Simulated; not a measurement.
## Single-point calculation of WTe₂

- system: WTe₂ (3 atoms in the cell)
- method: DFT LDA+D3(BJ), scalar-relativistic, plane waves, PAW, PAW set soft_1, no spin polarisation

The structure derives from a Materials Project entry. Figures and captions count atoms from 1; the log counts them from 0 in places.

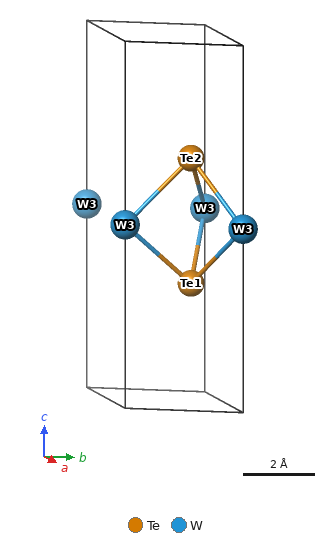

Fig. 1: The input geometry (ball-and-stick view of the cell of the calculation, with the vacuum cut short, seen slightly off an axis; atoms are numbered from 1 in the order of the input). An atom can appear more than once, as a periodic image. Near neighbours in the periodic cell (some may lie outside the picture): Te has 3 W at 2.68 Å; W has 6 Te at 2.68 Å.

### Results in brief

```csv
quantity,value
outcome,converged
space group (tolerance 0.01 Å),P-6m2 (187)
electrons treated,46
free energy,−23786.5804 eV
Fermi energy,3.056 eV
gap on the k-point mesh,1.40 eV
pressure,−0.01 GPa
largest force (length of the vector),0.001 eV/Å
hardware,"2 threads of Arm Neoverse N1, 98 GiB of memory available, shared host"
wall time,11 s (CPU time 22 s)
peak memory,0.41 GiB
```

### Remarks

Notes on the run: the PAW datasets were made with another functional; the exchange-correlation potential is rough where the density is thin; the dispersion correction has no parameters fitted for this combination and takes those fitted for PBE. Spin–orbit coupling is left out, which matters for W.

### Input
```yaml
crystal:
  lattice:
    - [-1.7127328873, -2.9665403805, 0.0]
    - [1.7127328872, -2.9665403805, 0.0]
    - [0.0, 0.0, 17.5736120423]
  atoms:
    - { symbol: Te, position: [0.6666666667, 0.6666666667, 0.3883629594] }
    - { symbol: Te, position: [0.6666666667, 0.6666666667, 0.5945659912] }
    - { symbol: W, position: [0.0, 0.0, 0.4914644753] }
basis:
  ecutwfc: 420
kpoints:
  mp_grid: { grid: [9, 9, 2] }
hamiltonian:
  xc: lda
  pseudopotentials: { kind: paw, paw: { folder: soft_1 } }
  dispersion: d3bj
scf:
  occupations: { method: gaussian, width: 0.05 }
output:
  forces: true
  stress: true
  eigenvalues: true
  write_density: true
  write_potential: true
  elf: true
  volumetric_format: npy
```

Launched with:
```bash
dft run input.yaml --threads 2 --pin off --max-ram 4096MiB --backend cpu --events-out ev --progress --plain --runs-dir out
```

### Log
```
Warning: [file] the record states the generating functional pbe (its physics header spells it `PBE`), which answers neither for hamiltonian.xc's functional nor for the lda family's — results may be inconsistent (PPs are generated against a specific XC)
Warning: [file] the record states the generating functional pbe (its physics header spells it `PBE`), which answers neither for hamiltonian.xc's functional nor for the lda family's — results may be inconsistent (PPs are generated against a specific XC)
Warning: the engine holds no damping parameters fitted to this dispersion correction and functional, so the run takes those fitted to pbe (hamiltonian.dispersion, under Limitations)
Engine: dft, aarch64-unknown-linux-gnu
Pseudopotentials: kind: paw
Pseudopotential: Te, paw, valence charge 16, recommended cutoff 420 eV (normal), [file]
Pseudopotential: W, paw, valence charge 14, recommended cutoff 420 eV (normal), [file]
Functional definition: SPW92
  exchange = slater_x
  correlation = pw_c
Crystal: 3 atoms, lattice volume = 178.579 Å³
Basis set: ecut = 420 eV, 3479 PW (Γ)
Bands: 28, of which v1, the nominal top of the filled ones, is band 23 counted from 1 (22 counted from 0)
Symmetry: 12 space group operations
Space group: P-6m2 (ITA 187), of the structure as read, at distance tolerance 5.6e-5 Å
k-points: 24 of 162 (time reversal used)
Non-local potential: Te, projectors of the file, l = 0: 2, l = 1: 2, l = 2: 2, l = 3: 1
Non-local potential: W, projectors of the file, l = 0: 3, l = 1: 2, l = 2: 2, l = 3: 1
PAW form: soft (Blöchl's): semilocal exchange-correlation on the pseudo side does not see the compensation charge
PAW frozen core: Te, regenerated for the run's functional, and the local potential with it (the file was generated under x = pbe(κ = 0.804, μ = 0.2195149727645171), c = pbe(β = 0.06672455060314922))
PAW frozen core: W, regenerated for the run's functional, and the local potential with it (the file was generated under x = pbe(κ = 0.804, μ = 0.2195149727645171), c = pbe(β = 0.06672455060314922))
PAW one-centre angular grid: Te, 590 points (default); XC on 64 Gauss nodes
PAW one-centre angular grid: W, 590 points (default); XC on 64 Gauss nodes
Initial density: superposition of atomic densities (neutral atoms: chi_scale 0, normalization atom)
Initial wavefunctions: pseudopotential atomic-orbital guess
Functional: x = slater, c = lda
SCF iter   1: F=—  HF=-23787.202097 eV  |F-HF|=—  |Δ(HF+E_count)|=         —  Δρ=2.04e-2  dr2=3.54e0  ethr=3.10e-3  ⟨swp⟩=11.0  Hψ=3802  notcnv=0
preconditioner: auto → Resta (q_TF=auto, 2.176 Å⁻¹)  ε∞=3.2  [insulator: Δε(μ)=1.115 eV  Ē_g=7.991 eV  σ=0.050 eV  W_gap=1.00  n_scr=30 (ndim 8)  ℏωp=11.8 eV  f_vac=0.572  D(μ)=0.00/eV (n_scr^D=0)  ε∞_Penn≈3.2  vacuum switching on, ρ_ref=4.6e-3 e/Å³]
SCF iter   2: F=—  HF=-23786.782671 eV  |F-HF|=—  |Δ(HF+E_count)|=   4.19e-1  Δρ=1.74e-2  dr2=1.16e0  ethr=3.10e-3  ⟨swp⟩=3.2  Hψ=1245  notcnv=0  defer=24
SCF iter   3: F=—  HF=-23786.616163 eV  |F-HF|=—  |Δ(HF+E_count)|=   1.67e-1  Δρ=6.55e-3  dr2=1.49e-1  ethr=2.53e-3  ⟨swp⟩=2.7  Hψ=919  notcnv=0  defer=24
SCF iter   4: F=—  HF=-23786.581814 eV  |F-HF|=—  |Δ(HF+E_count)|=   3.43e-2  Δρ=1.77e-3  dr2=7.03e-3  ethr=3.23e-4  ⟨swp⟩=2.0  Hψ=1066  notcnv=0  defer=24
SCF iter   5: F=—  HF=-23786.580391 eV  |F-HF|=—  |Δ(HF+E_count)|=   1.42e-3  Δρ=3.83e-4  dr2=3.73e-4  ethr=1.53e-5  ⟨swp⟩=2.0  Hψ=874  notcnv=0  defer=24
SCF iter   6: F=—  HF=-23786.580442 eV  |F-HF|=—  |Δ(HF+E_count)|=   5.02e-5  Δρ=6.11e-5  dr2=2.41e-5  ethr=8.11e-7  ⟨swp⟩=2.0  Hψ=826  notcnv=0  defer=24
SCF iter   7: F=—  HF=-23786.580398 eV  |F-HF|=—  |Δ(HF+E_count)|=   4.33e-5  Δρ=1.61e-5  dr2=8.51e-7  ethr=5.24e-8  ⟨swp⟩=2.0  Hψ=868  notcnv=0  defer=24
SCF iter   8: F=-23786.580399 eV  HF=-23786.580399 eV  |F-HF|=6.32e-9  |Δ(HF+E_count)|=   2.93e-7  Δρ=3.83e-6  dr2=3.93e-8  ethr=2.17e-10  ⟨swp⟩=20.4  Hψ=6193  notcnv=0
SCF 1 converged in 8 iterations: F = -23786.580399 eV  dr2 = 3.93e-8
  greatest PAW one-centre occupation: 0.999 electrons in one spin orbital (limit 2), on the W atom at site 2 (counted from 0), in its partial waves of l = 0
```

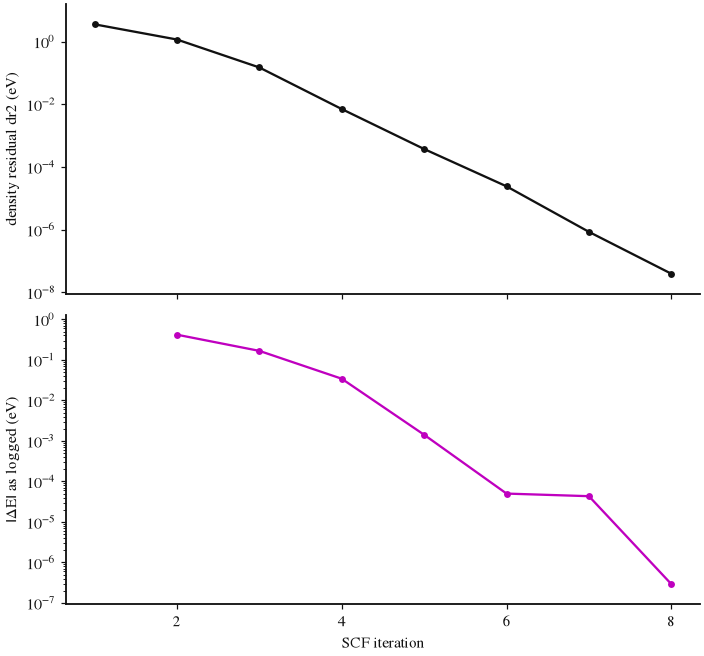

Fig. 2: Convergence of the self-consistent field: density residual dr2 and size of the energy change against the SCF iteration. The residual falls at every step.

```
WARN: The output density's exchange-correlation potential varies sharply where the density is thin. Do not read a vacuum level from v_tot or v_xc, or from such a field of the output density. On a cell that repeats whose density bears no net charge and no dipole along the vacuum's axis use v_es (v_loc + v_h of the components); under efield.dipole_correction with no amplitude use v_es + v_field, which holds any external_charges[].barrier, or the levels of the report's work_function block, which leave it out; under a non-zero efield.amplitude the vacuum is tilted and has no level; on a cell that repeats and bears such a dipole with no correction it is tilted too, and efield.dipole_correction with no amplitude gives each side of its ramp a level where efield: is served; in a cell that repeats whose density bears a net charge (total_charge, or a fill off its count) it is curved and has none; of a slab under crystal.periodic whose density bears no net charge use v_es, which has a level on each side, short of where the two are joined; of another it falls or rises all the way out and has none; of a slab beside external_charges read slab_vacuum_level instead, which it has where they leave it neutral. The grid or the basis barely resolves most such structure, and the values can differ between equally converged runs; as a rule a tighter scf.convergence.dr2_threshold does not remove it. Where the density itself ripples (under the LDA too) a higher basis.ecutwfc lessens it. The files hold the spikes' plane waves up to the density's cutoff. Files: v_tot_of_output_density and the like, and their columns of v_z.tsv (output.write_potential); v_xc_of_output_density and the like, and their columns of v_comp_z.tsv (output.write_potential_components). Measured: with its Gaussian average of σ = 0.25 Å subtracted twice, the exchange-correlation potential is over 0.1 eV at 44 of the grid points where the equally averaged density (valence and model cores) is under 1e-3 e/Å³, and 0.161 eV at the most among them, at an averaged density of 1.0e-5 e/Å³. The input density's (outcome.potential() and, of a run that writes arrays, v_tot and v_xc) is over 0.1 eV, so measured, at 44 points of its own thin density, 0.163 eV at the most. See output.write_potential in the manual, Limitations
SCF converged after 8 iterations
Free energy (F): -23786.580399 eV
Harris-Foulkes:  -23786.580399 eV  (|F-HF|=6.32e-9)
Internal energy: -23786.580399 eV  (E = F + TS)
E sigma→0 (E₀):  -23786.580399 eV
Fermi energy:    3.056310 eV
--- Per-component energies (eV) ---
  E_band       = -1079.999603
  E_kinetic    = 775.087453
  E_local      = -29390.191574  (includes V_loc(G=0)·N_el)
  E_nonlocal   = 125.906027
  E_hartree    = 14408.354957
  E_xc         = -511.400169
  E_vxc        = -438.771512  (∫ρ·V_xc dr)
  E_paw        = -17364.929018  (= ΣΔE_a)
  E_vpaw       = -968.733853  (= ΣTr[D̂ρ^β])
  E_aug_tail   = 0.000297  (compensation charges beyond the density's cutoff)
  E_ewald      = 8170.184258
  E_disp       = -1.233161  (pairwise vdW)
  E_core_change = 1.640534  (= ΣΔE_core)
  E_smearing   = -0.000000  (= −TS)
  E_closure    = 0.000000  (closes the sum)
  Σ components = -23786.580399   (vs F -23786.580399, Δ=0.00e0)
--- Forces (eV/Å), atoms counted from 1 ---
  atom   1  Te    -0.00000000     0.00000000    -0.00106650
  atom   2  Te    -0.00000000     0.00000000     0.00106650
  atom   3  W      0.00000000    -0.00000000     0.00000000
  max |Σ_I F_I| component: 1.20e-16 eV/Å
--- Stress (GPa, compression-positive) ---
       -0.003602       0.000000      -0.000000
       -0.000000      -0.003602      -0.000000
       -0.000000      -0.000000      -0.015617
  P = ⅓ Tr σ = -0.0076 GPa (-0.076 kbar)
--- Band table (eV; the first three rows and the last of 24) ---
  k-point 0: bands = ["-71.3280", "-35.6217", "-35.5159", "-35.5159", "-34.1314", "-34.1314", "-34.1159", "-34.1159", "-34.0670", "-34.0670", "-34.0621", "-34.0527", "-34.0475", "-34.0475", "-11.1484", "-9.9333", "-3.5713", "0.0962", "0.6241", "0.6241", "1.5845", "1.6162", "1.6162", "5.8816", "5.8816", "6.1834", "6.1834", "6.4039"]
  k-point 1: bands = ["-71.3280", "-35.6217", "-35.5159", "-35.5159", "-34.1314", "-34.1314", "-34.1159", "-34.1159", "-34.0671", "-34.0671", "-34.0621", "-34.0527", "-34.0475", "-34.0475", "-11.1484", "-9.9333", "-3.5713", "0.0962", "0.6241", "0.6241", "1.5845", "1.6162", "1.6162", "5.8816", "5.8816", "6.1834", "6.1834", "6.4866"]
  k-point 2: bands = ["-71.3274", "-35.6249", "-35.5315", "-35.5207", "-34.1282", "-34.1280", "-34.1177", "-34.1138", "-34.0674", "-34.0641", "-34.0610", "-34.0508", "-34.0487", "-34.0458", "-10.9457", "-9.8006", "-3.3402", "-0.1237", "0.1429", "0.7967", "1.3430", "1.5541", "1.5971", "5.1140", "5.2513", "5.7871", "6.0769", "6.7432"]
  k-point 23: bands = ["-71.3218", "-35.6515", "-35.6227", "-35.6047", "-34.1161", "-34.1142", "-34.1112", "-34.0982", "-34.0755", "-34.0751", "-34.0349", "-34.0345", "-34.0324", "-34.0199", "-8.2313", "-8.0928", "-2.8962", "-2.7190", "-1.9593", "-1.0530", "-0.8235", "0.3779", "2.3602", "3.7558", "4.3604", "5.5481", "6.6122", "7.3650"]
```

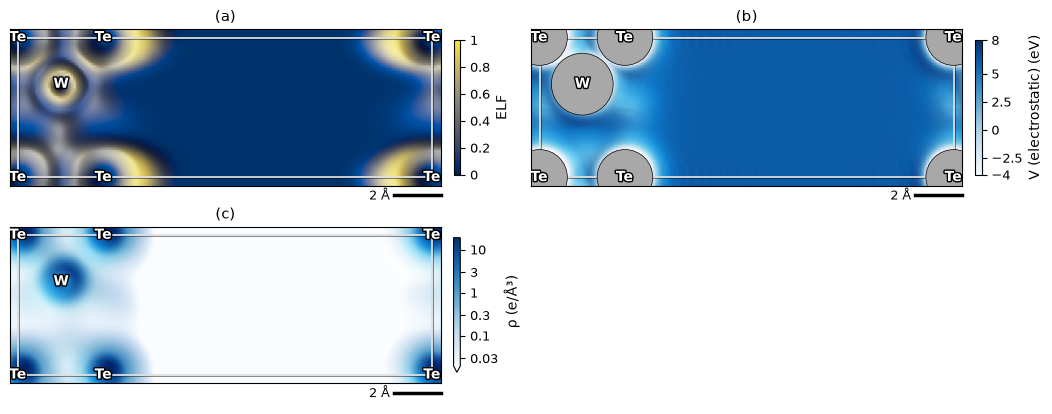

Fig. 3: (a) ELF; (b) electrostatic potential energy of an electron; (c) valence charge density (pseudo) on the (110) plane of the conventional cell. Grey discs, where drawn, cover atomic cores. Te–W (2.68 Å): ρ at the midpoint is about 0.5 e/Å³; the ELF is about 0.55 at the midpoint. The density dies away to nearly zero in the voids. The strong features right at W lie inside the PAW spheres (semicore, d or f shells) and say nothing about bonding. Outside the cores the potential energy rises away from the atoms and is highest about 3.2 Å from the nearest atoms; outside the discs it spans about 11 eV, and its zero is arbitrary. The fields are those of the smooth PAW valence density.

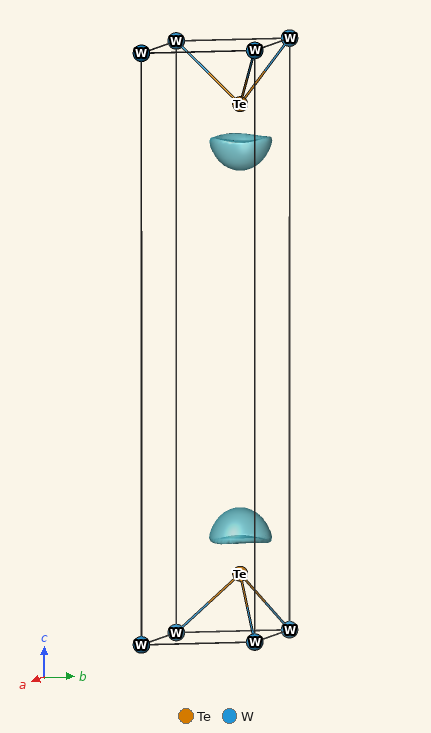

Fig. 4: Isosurface of the ELF at 0.75 (cyan), seen slightly off an axis. Core shells and regions of very low density are left out. Sticks mark near contacts. The outline is the cell set on symmetry axes. Along the contacts the grid gives the following. Te–W (2.68 Å): the ELF is about 0.55 at the midpoint.
